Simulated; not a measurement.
# GePH₃ (triplet): wB97M-V, B2PLYP, PBE-QIDH, RPA-PBE over vertical spin and charge gaps and displaced geometries, cc-pVDZ

How well do these functionals follow the top wave-function level for GePH₃ (triplet) over vertical spin and charge gaps and displaced geometries?

Program: an electronic-structure code, Gaussian basis. Level of theory: cc-pVDZ, all electrons in the functionals, frozen cores in the correlation of double hybrids and RPA. These are calculated values, not measurements.

The runs, in order: wB97M-V, B2PLYP, PBE-QIDH, RPA-PBE, at charge 0, triplet; charge 0, singlet; charge 0, quintet; charge 1, doublet; charge 1, quartet; displaced geometry v1; displaced geometry v2 (not every functional at every point).

29 further runs of the same task are left out: 2 for a known fault of the program, 16 that didn't finish, 11 set aside as unsound or not needed.

## (1) The geometry

The geometry is a PBE0/def2-TZVP stationary point (not a proven minimum). No spin-orbit coupling is included. The filled d shell of Ge may be among the frozen orbitals whatever the setting's name suggests; the logs give the count.

5 atoms, charge 0, spin multiplicity 3.

Atoms are counted from 1 here; the program's logs count them from 0.

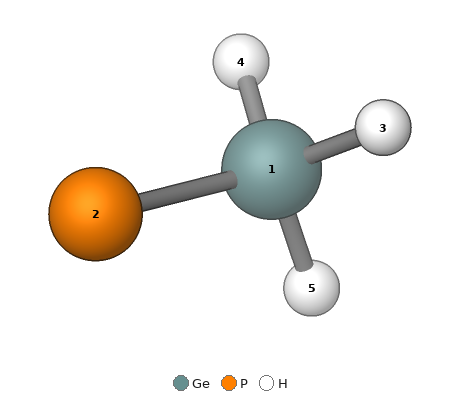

The geometry (germanium teal, phosphorus orange, hydrogen white); atoms are numbered from 1 in the order of the file.

No dispersion term is added; wB97M-V holds VV10 nonlocal correlation.

The geometry shown and the zero of energy belong to the point charge 0, triplet. The yardstick, UCCSDT(Q), and other wave-function levels (R restricted, U unrestricted, valence and pair active spaces) come from earlier runs.

## (2) wB97M-V, charge 0, triplet

Contents of in.yaml:

```yaml
crystal:
  periodic: [false, false, false]
  atoms:
    - {symbol: Ge, position_ang: [-0.656484, -0.004808, 0.000881]}
    - {symbol: P, position_ang: [1.655316, 0.012124, -0.002222]}
    - {symbol: H, position_ang: [-1.195968, 1.436850, 0.003923]}
    - {symbol: H, position_ang: [-1.178396, -0.733455, 1.252326]}
    - {symbol: H, position_ang: [-1.181787, -0.729442, -1.251475]}
basis:
  gaussian: {orbitals: cc-pVDZ}
magnetization: {spin_polarized: true, initial_magnetization: 2}
hamiltonian: {xc: {name: wB97M-V}}
output: {orbitals: {seedname: orbitals}}
```

On the command line:

```sh
$ dft run in.yaml --threads 1 --pin off --events-out ev --progress --plain --max-ram 2393MiB
```

Log (excerpt; [...] marks lines left out):

```text
Functional definition: wB97M-V
  name "wB97M-V"
  cite "Mardirossian & Head-Gordon, J. Chem. Phys. 144, 214110 (2016) doi:10.1063/1.4952647"
  cite "Becke, J. Chem. Phys. 107, 8554 (1997) doi:10.1063/1.475007"
  cite "Vydrov & Van Voorhis, J. Chem. Phys. 133, 244103 (2010) doi:10.1063/1.3521275"
  # Of w^i u^j: cxij and so on, Table III.
[...]
  gx(w, u) = 1 - cx + cx01*u + cx10*w
  gss(w, u) = css00 + css04*u^4 + css10*w + css20*w^2 + css43*w^4*u^3
  gos(w, u) = cos00 + cos10*w + (cos20 + cos21*u)*w^2 + (cos60 + cos61*u)*w^6
[...]
      + integral(e_c_pw_mod_opposite_spin*gos(b97_w_opposite, b97_u_opposite)) + vv10(b, c)
647 factors; integrals over basis functions are off by at most 8.8e-4 eV
194 factors; integrals over basis functions are off by at most 9.0e-6 eV
[...]
mean field -65849.07379076 eV, -2419.9088277051 hartree, gradient 7.6e-5 eV, S^2 2.004320; 0 other end points of the search recorded, 0 dependent functions left out
reference -65849.07382670 eV, -2419.9088290258 hartree; 26, 24 occupied and 34, 36 virtual orbitals, 647 factors
Total energy: -65849.07382670 eV, -2419.9088290258 hartree
```

It took 18 s on 1 thread of Intel Xeon at 2.50GHz, shared host; peak memory 0.27 GiB.

From the report: ⟨S²⟩ of the determinant 2.004 (pure triplet: 2.00).

## (3) wB97M-V, charge 0, quintet

Changes to in.yaml since step 2:

```diff
@@ -10,3 +10,3 @@
   gaussian: {orbitals: cc-pVDZ}
-magnetization: {spin_polarized: true, initial_magnetization: 2}
+magnetization: {spin_polarized: true, initial_magnetization: 4}
 hamiltonian: {xc: {name: wB97M-V}}
```

The command is unchanged.

Log (excerpt; [...] marks lines left out):

```text
Functional definition: wB97M-V
  name "wB97M-V"
  cite "Mardirossian & Head-Gordon, J. Chem. Phys. 144, 214110 (2016) doi:10.1063/1.4952647"
  cite "Becke, J. Chem. Phys. 107, 8554 (1997) doi:10.1063/1.475007"
  cite "Vydrov & Van Voorhis, J. Chem. Phys. 133, 244103 (2010) doi:10.1063/1.3521275"
  # Of w^i u^j: cxij and so on, Table III.
[...]
  gx(w, u) = 1 - cx + cx01*u + cx10*w
  gss(w, u) = css00 + css04*u^4 + css10*w + css20*w^2 + css43*w^4*u^3
  gos(w, u) = cos00 + cos10*w + (cos20 + cos21*u)*w^2 + (cos60 + cos61*u)*w^6
[...]
      + integral(e_c_pw_mod_opposite_spin*gos(b97_w_opposite, b97_u_opposite)) + vv10(b, c)
647 factors; integrals over basis functions are off by at most 8.8e-4 eV
194 factors; integrals over basis functions are off by at most 9.0e-6 eV
[...]
mean field -65843.26498034 eV, -2419.6953578596 hartree, gradient 3.3e-5 eV, S^2 6.001695; 0 other end points of the search recorded, 0 dependent functions left out
reference -65843.26501588 eV, -2419.6953591658 hartree; 27, 23 occupied and 33, 37 virtual orbitals, 647 factors
Total energy: -65843.26501588 eV, -2419.6953591658 hartree
```

Wall time 23 s (1 thread of Intel Xeon at 2.50GHz, shared host); peak memory 0.27 GiB.

From the report: ⟨S²⟩ of the determinant 6.002 (pure quintet: 6.00).

From charge 0, triplet: +560.5 kJ/mol.

## (4) wB97M-V, charge 1, doublet

Changes to in.yaml since step 3:

```diff
@@ -10,3 +10,4 @@
   gaussian: {orbitals: cc-pVDZ}
-magnetization: {spin_polarized: true, initial_magnetization: 4}
+total_charge: 1
+magnetization: {spin_polarized: true, initial_magnetization: 1}
 hamiltonian: {xc: {name: wB97M-V}}
```

Launched as before.

Log (excerpt; [...] marks lines left out):

```text
Functional definition: wB97M-V
  name "wB97M-V"
  cite "Mardirossian & Head-Gordon, J. Chem. Phys. 144, 214110 (2016) doi:10.1063/1.4952647"
  cite "Becke, J. Chem. Phys. 107, 8554 (1997) doi:10.1063/1.475007"
  cite "Vydrov & Van Voorhis, J. Chem. Phys. 133, 244103 (2010) doi:10.1063/1.3521275"
  # Of w^i u^j: cxij and so on, Table III.
[...]
  gx(w, u) = 1 - cx + cx01*u + cx10*w
  gss(w, u) = css00 + css04*u^4 + css10*w + css20*w^2 + css43*w^4*u^3
  gos(w, u) = cos00 + cos10*w + (cos20 + cos21*u)*w^2 + (cos60 + cos61*u)*w^6
[...]
      + integral(e_c_pw_mod_opposite_spin*gos(b97_w_opposite, b97_u_opposite)) + vv10(b, c)
647 factors; integrals over basis functions are off by at most 8.8e-4 eV
194 factors; integrals over basis functions are off by at most 9.0e-6 eV
[...]
mean field -65839.71386366 eV, -2419.5648567285 hartree, gradient 2.9e-6 eV, S^2 0.753593; 7 other end points of the search recorded, 0 dependent functions left out
reference -65839.71390068 eV, -2419.5648580892 hartree; 25, 24 occupied and 35, 36 virtual orbitals, 647 factors
Total energy: -65839.71390068 eV, -2419.5648580892 hartree
```

Wall time 2.1 min (1 thread of Intel Xeon at 2.50GHz, shared host); peak memory 0.3 GiB.

From the report: ⟨S²⟩ of the determinant 0.754 (pure doublet: 0.75).

From charge 0, triplet: +903.1 kJ/mol.

## (5) wB97M-V, charge 1, quartet

Changes to in.yaml since step 4:

```diff
@@ -11,3 +11,3 @@
 total_charge: 1
-magnetization: {spin_polarized: true, initial_magnetization: 1}
+magnetization: {spin_polarized: true, initial_magnetization: 3}
 hamiltonian: {xc: {name: wB97M-V}}
```

Launched as before.

Log (excerpt; [...] marks lines left out):

```text
Functional definition: wB97M-V
  name "wB97M-V"
  cite "Mardirossian & Head-Gordon, J. Chem. Phys. 144, 214110 (2016) doi:10.1063/1.4952647"
  cite "Becke, J. Chem. Phys. 107, 8554 (1997) doi:10.1063/1.475007"
  cite "Vydrov & Van Voorhis, J. Chem. Phys. 133, 244103 (2010) doi:10.1063/1.3521275"
  # Of w^i u^j: cxij and so on, Table III.
[...]
  gx(w, u) = 1 - cx + cx01*u + cx10*w
  gss(w, u) = css00 + css04*u^4 + css10*w + css20*w^2 + css43*w^4*u^3
  gos(w, u) = cos00 + cos10*w + (cos20 + cos21*u)*w^2 + (cos60 + cos61*u)*w^6
[...]
      + integral(e_c_pw_mod_opposite_spin*gos(b97_w_opposite, b97_u_opposite)) + vv10(b, c)
647 factors; integrals over basis functions are off by at most 8.8e-4 eV
194 factors; integrals over basis functions are off by at most 9.0e-6 eV
[...]
mean field -65839.17599799 eV, -2419.5450905299 hartree, gradient 2.2e-5 eV, S^2 3.752376; 0 other end points of the search recorded, 0 dependent functions left out
reference -65839.17603418 eV, -2419.5450918599 hartree; 26, 23 occupied and 34, 37 virtual orbitals, 647 factors
Total energy: -65839.17603418 eV, -2419.5450918599 hartree
```

Wall time 19 s (1 thread of Intel Xeon at 2.50GHz, shared host); peak memory 0.27 GiB.

From the report: ⟨S²⟩ of the determinant 3.752 (pure quartet: 3.75).

From charge 0, triplet: +955.0 kJ/mol.

## (6) wB97M-V, displaced geometry v1

Contents of in.yaml:

```yaml
crystal:
  periodic: [false, false, false]
  atoms:
    - {symbol: Ge, position_ang: [-0.655235, -0.000309, 0.005569]}
    - {symbol: P, position_ang: [1.655732, 0.000480, -0.008688]}
    - {symbol: H, position_ang: [-1.147588, 1.484516, -0.045156]}
    - {symbol: H, position_ang: [-1.232793, -0.748603, 1.233050]}
    - {symbol: H, position_ang: [-1.278568, -0.728410, -1.322241]}
basis:
  gaussian: {orbitals: cc-pVDZ}
magnetization: {spin_polarized: true, initial_magnetization: 2}
hamiltonian: {xc: {name: wB97M-V}}
output: {orbitals: {seedname: orbitals}}
```

The command is unchanged.

Log (excerpt; [...] marks lines left out):

```text
Functional definition: wB97M-V
  name "wB97M-V"
  cite "Mardirossian & Head-Gordon, J. Chem. Phys. 144, 214110 (2016) doi:10.1063/1.4952647"
  cite "Becke, J. Chem. Phys. 107, 8554 (1997) doi:10.1063/1.475007"
  cite "Vydrov & Van Voorhis, J. Chem. Phys. 133, 244103 (2010) doi:10.1063/1.3521275"
  # Of w^i u^j: cxij and so on, Table III.
[...]
  gx(w, u) = 1 - cx + cx01*u + cx10*w
  gss(w, u) = css00 + css04*u^4 + css10*w + css20*w^2 + css43*w^4*u^3
  gos(w, u) = cos00 + cos10*w + (cos20 + cos21*u)*w^2 + (cos60 + cos61*u)*w^6
[...]
      + integral(e_c_pw_mod_opposite_spin*gos(b97_w_opposite, b97_u_opposite)) + vv10(b, c)
647 factors; integrals over basis functions are off by at most 9.5e-4 eV
194 factors; integrals over basis functions are off by at most 9.0e-6 eV
[...]
mean field -65848.98459990 eV, -2419.9055500013 hartree, gradient 5.8e-5 eV, S^2 2.004457; 0 other end points of the search recorded, 0 dependent functions left out
reference -65848.98463596 eV, -2419.9055513266 hartree; 26, 24 occupied and 34, 36 virtual orbitals, 647 factors
Total energy: -65848.98463596 eV, -2419.9055513266 hartree
```

Run time: 20 s. Hardware: 1 thread of Intel Xeon at 2.50GHz, shared host; peak memory 0.27 GiB.

From the report: ⟨S²⟩ of the determinant 2.004 (pure triplet: 2.00).

From charge 0, triplet: +8.6 kJ/mol.

## (7) wB97M-V, displaced geometry v2

Contents of in.yaml:

```yaml
crystal:
  periodic: [false, false, false]
  atoms:
    - {symbol: Ge, position_ang: [-0.606689, -0.005333, -0.001955]}
    - {symbol: P, position_ang: [1.540237, 0.019973, 0.006536]}
    - {symbol: H, position_ang: [-1.234427, 1.412275, 0.004501]}
    - {symbol: H, position_ang: [-1.133746, -0.813299, 1.271118]}
    - {symbol: H, position_ang: [-1.240196, -0.828420, -1.335567]}
basis:
  gaussian: {orbitals: cc-pVDZ}
magnetization: {spin_polarized: true, initial_magnetization: 2}
hamiltonian: {xc: {name: wB97M-V}}
output: {orbitals: {seedname: orbitals}}
```

Launched as before.

Log (excerpt; [...] marks lines left out):

```text
Functional definition: wB97M-V
  name "wB97M-V"
  cite "Mardirossian & Head-Gordon, J. Chem. Phys. 144, 214110 (2016) doi:10.1063/1.4952647"
  cite "Becke, J. Chem. Phys. 107, 8554 (1997) doi:10.1063/1.475007"
  cite "Vydrov & Van Voorhis, J. Chem. Phys. 133, 244103 (2010) doi:10.1063/1.3521275"
  # Of w^i u^j: cxij and so on, Table III.
[...]
  gx(w, u) = 1 - cx + cx01*u + cx10*w
  gss(w, u) = css00 + css04*u^4 + css10*w + css20*w^2 + css43*w^4*u^3
  gos(w, u) = cos00 + cos10*w + (cos20 + cos21*u)*w^2 + (cos60 + cos61*u)*w^6
[...]
      + integral(e_c_pw_mod_opposite_spin*gos(b97_w_opposite, b97_u_opposite)) + vv10(b, c)
647 factors; integrals over basis functions are off by at most 9.7e-4 eV
192 factors; integrals over basis functions are off by at most 8.7e-6 eV
[...]
mean field -65848.68699191 eV, -2419.8946131094 hartree, gradient 6.7e-5 eV, S^2 2.004505; 0 other end points of the search recorded, 0 dependent functions left out
reference -65848.68702744 eV, -2419.8946144153 hartree; 26, 24 occupied and 34, 36 virtual orbitals, 647 factors
Total energy: -65848.68702744 eV, -2419.8946144153 hartree
```

Run time: 21 s. Hardware: 1 thread of Intel Xeon at 2.50GHz, shared host; peak memory 0.27 GiB.

From the report: ⟨S²⟩ of the determinant 2.005 (pure triplet: 2.00).

From charge 0, triplet: +37.3 kJ/mol.

## (8) B2PLYP, charge 0, triplet

Contents of in.yaml:

```yaml
crystal:
  periodic: [false, false, false]
  atoms:
    - {symbol: Ge, position_ang: [-0.656484, -0.004808, 0.000881]}
    - {symbol: P, position_ang: [1.655316, 0.012124, -0.002222]}
    - {symbol: H, position_ang: [-1.195968, 1.436850, 0.003923]}
    - {symbol: H, position_ang: [-1.178396, -0.733455, 1.252326]}
    - {symbol: H, position_ang: [-1.181787, -0.729442, -1.251475]}
basis:
  gaussian: {orbitals: cc-pVDZ}
magnetization: {spin_polarized: true, initial_magnetization: 2}
hamiltonian: {xc: {name: B2PLYP}}
correlation: {electrons: outside_noble_gas}
```

The command is unchanged.

Log (excerpt; [...] marks lines left out):

```text
Functional definition: B2PLYP
  name "B2PLYP"
  cite "Grimme, J. Chem. Phys. 124, 034108 (2006) doi:10.1063/1.2148954"
  cite "Becke, Phys. Rev. A 38, 3098 (1988) doi:10.1103/PhysRevA.38.3098"
  cite "Lee, Yang & Parr, Phys. Rev. B 37, 785 (1988) doi:10.1103/PhysRevB.37.785"
[...]
647 factors; integrals over basis functions are off by at most 8.8e-4 eV
[...]
mean field -65836.43059944 eV, -2419.4441989940 hartree, gradient 4.4e-6 eV, S^2 2.009241; 0 other end points of the search recorded, 0 dependent functions left out
19 core orbitals not correlated: weight in the atoms' cores, before any rotation towards them, 0.999 or more for the frozen orbitals, at most 0.001 for the correlated occupied ones
reference -65836.43075062 eV, -2419.4442045497 hartree; 7, 5 occupied and 34, 36 virtual orbitals, 647 factors
second order -6.03209603 eV of doubles, -0.00000000 eV of singles
Total energy: -65838.05941655 eV, -2419.5040569186 hartree
```

Wall time 6.5 s (1 thread of Intel Xeon at 2.50GHz, shared host).

From the report: ⟨S²⟩ of the determinant 2.009 (pure triplet: 2.00).

## (9) B2PLYP, charge 0, quintet

Changes to in.yaml since step 8:

```diff
@@ -10,3 +10,3 @@
   gaussian: {orbitals: cc-pVDZ}
-magnetization: {spin_polarized: true, initial_magnetization: 2}
+magnetization: {spin_polarized: true, initial_magnetization: 4}
 hamiltonian: {xc: {name: B2PLYP}}
```

Launched as before.

Log (excerpt; [...] marks lines left out):

```text
Functional definition: B2PLYP
  name "B2PLYP"
  cite "Grimme, J. Chem. Phys. 124, 034108 (2006) doi:10.1063/1.2148954"
  cite "Becke, Phys. Rev. A 38, 3098 (1988) doi:10.1103/PhysRevA.38.3098"
  cite "Lee, Yang & Parr, Phys. Rev. B 37, 785 (1988) doi:10.1103/PhysRevB.37.785"
[...]
647 factors; integrals over basis functions are off by at most 8.8e-4 eV
[...]
mean field -65830.67560630 eV, -2419.2327068970 hartree, gradient 3.3e-6 eV, S^2 6.002661; 0 other end points of the search recorded, 0 dependent functions left out
19 core orbitals not correlated: weight in the atoms' cores, before any rotation towards them, 0.999 or more for the frozen orbitals, at most 0.001 for the correlated occupied ones
reference -65830.67575345 eV, -2419.2327123048 hartree; 8, 4 occupied and 33, 37 virtual orbitals, 647 factors
second order -5.88995190 eV of doubles, -0.00000000 eV of singles
Total energy: -65832.26604047 eV, -2419.2911542745 hartree
```

Run time: 8 s. Hardware: 1 thread of Intel Xeon at 2.50GHz, shared host.

From the report: ⟨S²⟩ of the determinant 6.003 (pure quintet: 6.00).

From charge 0, triplet: +559.0 kJ/mol.

## (10) B2PLYP, charge 1, doublet

Changes to in.yaml since step 9:

```diff
@@ -10,3 +10,4 @@
   gaussian: {orbitals: cc-pVDZ}
-magnetization: {spin_polarized: true, initial_magnetization: 4}
+total_charge: 1
+magnetization: {spin_polarized: true, initial_magnetization: 1}
 hamiltonian: {xc: {name: B2PLYP}}
```

The command is unchanged.

Log (excerpt; [...] marks lines left out):

```text
Functional definition: B2PLYP
  name "B2PLYP"
  cite "Grimme, J. Chem. Phys. 124, 034108 (2006) doi:10.1063/1.2148954"
  cite "Becke, Phys. Rev. A 38, 3098 (1988) doi:10.1103/PhysRevA.38.3098"
  cite "Lee, Yang & Parr, Phys. Rev. B 37, 785 (1988) doi:10.1103/PhysRevB.37.785"
[...]
647 factors; integrals over basis functions are off by at most 8.8e-4 eV
[...]
mean field -65827.10677121 eV, -2419.1015546266 hartree, gradient 1.6e-6 eV, S^2 0.993850; 4 other end points of the search recorded, 0 dependent functions left out
19 core orbitals not correlated: weight in the atoms' cores, before any rotation towards them, 0.999 or more for the frozen orbitals, at most 0.000 for the correlated occupied ones
reference -65827.10690974 eV, -2419.1015597173 hartree; 6, 5 occupied and 35, 36 virtual orbitals, 647 factors
second order -5.65901841 eV of doubles, -0.00000000 eV of singles
Total energy: -65828.63484471 eV, -2419.1577102918 hartree
```

Wall time 28 s (1 thread of Intel Xeon at 2.50GHz, shared host).

From the report: ⟨S²⟩ of the determinant 0.994 (pure doublet: 0.75).

From charge 0, triplet: +909.3 kJ/mol.

## (11) B2PLYP, charge 1, quartet

Changes to in.yaml since step 10:

```diff
@@ -11,3 +11,3 @@
 total_charge: 1
-magnetization: {spin_polarized: true, initial_magnetization: 1}
+magnetization: {spin_polarized: true, initial_magnetization: 3}
 hamiltonian: {xc: {name: B2PLYP}}
```

Launched as before.

Log (excerpt; [...] marks lines left out):

```text
Functional definition: B2PLYP
  name "B2PLYP"
  cite "Grimme, J. Chem. Phys. 124, 034108 (2006) doi:10.1063/1.2148954"
  cite "Becke, Phys. Rev. A 38, 3098 (1988) doi:10.1103/PhysRevA.38.3098"
  cite "Lee, Yang & Parr, Phys. Rev. B 37, 785 (1988) doi:10.1103/PhysRevB.37.785"
[...]
647 factors; integrals over basis functions are off by at most 8.8e-4 eV
[...]
mean field -65826.79642910 eV, -2419.0901497642 hartree, gradient 3.4e-6 eV, S^2 3.754120; 0 other end points of the search recorded, 0 dependent functions left out
19 core orbitals not correlated: weight in the atoms' cores, before any rotation towards them, 0.999 or more for the frozen orbitals, at most 0.001 for the correlated occupied ones
reference -65826.79656736 eV, -2419.0901548453 hartree; 7, 4 occupied and 34, 37 virtual orbitals, 647 factors
second order -5.40728439 eV of doubles, -0.00000000 eV of singles
Total energy: -65828.25653415 eV, -2419.1438076350 hartree
```

Wall time 7 s (1 thread of Intel Xeon at 2.50GHz, shared host).

From the report: ⟨S²⟩ of the determinant 3.754 (pure quartet: 3.75).

From charge 0, triplet: +945.8 kJ/mol.

## (12) B2PLYP, displaced geometry v1

Contents of in.yaml:

```yaml
crystal:
  periodic: [false, false, false]
  atoms:
    - {symbol: Ge, position_ang: [-0.655235, -0.000309, 0.005569]}
    - {symbol: P, position_ang: [1.655732, 0.000480, -0.008688]}
    - {symbol: H, position_ang: [-1.147588, 1.484516, -0.045156]}
    - {symbol: H, position_ang: [-1.232793, -0.748603, 1.233050]}
    - {symbol: H, position_ang: [-1.278568, -0.728410, -1.322241]}
basis:
  gaussian: {orbitals: cc-pVDZ}
magnetization: {spin_polarized: true, initial_magnetization: 2}
hamiltonian: {xc: {name: B2PLYP}}
correlation: {electrons: outside_noble_gas}
```

The command is unchanged.

Log (excerpt; [...] marks lines left out):

```text
Functional definition: B2PLYP
  name "B2PLYP"
  cite "Grimme, J. Chem. Phys. 124, 034108 (2006) doi:10.1063/1.2148954"
  cite "Becke, Phys. Rev. A 38, 3098 (1988) doi:10.1103/PhysRevA.38.3098"
  cite "Lee, Yang & Parr, Phys. Rev. B 37, 785 (1988) doi:10.1103/PhysRevB.37.785"
[...]
647 factors; integrals over basis functions are off by at most 9.5e-4 eV
[...]
mean field -65836.34427627 eV, -2419.4410266760 hartree, gradient 8.1e-6 eV, S^2 2.009433; 0 other end points of the search recorded, 0 dependent functions left out
19 core orbitals not correlated: weight in the atoms' cores, before any rotation towards them, 0.999 or more for the frozen orbitals, at most 0.000 for the correlated occupied ones
reference -65836.34442804 eV, -2419.4410322533 hartree; 7, 5 occupied and 34, 36 virtual orbitals, 647 factors
second order -6.06824940 eV of doubles, -0.00000000 eV of singles
Total energy: -65837.98285537 eV, -2419.5012433474 hartree
```

It took 6 s on 1 thread of Intel Xeon at 2.50GHz, shared host.

From the report: ⟨S²⟩ of the determinant 2.009 (pure triplet: 2.00).

From charge 0, triplet: +7.4 kJ/mol.

## (13) B2PLYP, displaced geometry v2

Contents of in.yaml:

```yaml
crystal:
  periodic: [false, false, false]
  atoms:
    - {symbol: Ge, position_ang: [-0.606689, -0.005333, -0.001955]}
    - {symbol: P, position_ang: [1.540237, 0.019973, 0.006536]}
    - {symbol: H, position_ang: [-1.234427, 1.412275, 0.004501]}
    - {symbol: H, position_ang: [-1.133746, -0.813299, 1.271118]}
    - {symbol: H, position_ang: [-1.240196, -0.828420, -1.335567]}
basis:
  gaussian: {orbitals: cc-pVDZ}
magnetization: {spin_polarized: true, initial_magnetization: 2}
hamiltonian: {xc: {name: B2PLYP}}
correlation: {electrons: outside_noble_gas}
```

The command is unchanged.

Log (excerpt; [...] marks lines left out):

```text
Functional definition: B2PLYP
  name "B2PLYP"
  cite "Grimme, J. Chem. Phys. 124, 034108 (2006) doi:10.1063/1.2148954"
  cite "Becke, Phys. Rev. A 38, 3098 (1988) doi:10.1103/PhysRevA.38.3098"
  cite "Lee, Yang & Parr, Phys. Rev. B 37, 785 (1988) doi:10.1103/PhysRevB.37.785"
[...]
647 factors; integrals over basis functions are off by at most 9.7e-4 eV
[...]
mean field -65836.00043121 eV, -2419.4283906032 hartree, gradient 6.7e-6 eV, S^2 2.010626; 0 other end points of the search recorded, 0 dependent functions left out
19 core orbitals not correlated: weight in the atoms' cores, before any rotation towards them, 0.999 or more for the frozen orbitals, at most 0.001 for the correlated occupied ones
reference -65836.00058191 eV, -2419.4283961411 hartree; 7, 5 occupied and 34, 36 virtual orbitals, 647 factors
second order -6.10558634 eV of doubles, -0.00000000 eV of singles
Total energy: -65837.64909022 eV, -2419.4889777041 hartree
```

Run time: 7.5 s. Hardware: 1 thread of Intel Xeon at 2.50GHz, shared host.

From the report: ⟨S²⟩ of the determinant 2.011 (pure triplet: 2.00).

From charge 0, triplet: +39.6 kJ/mol.

(Continued in part 2 of 2.)
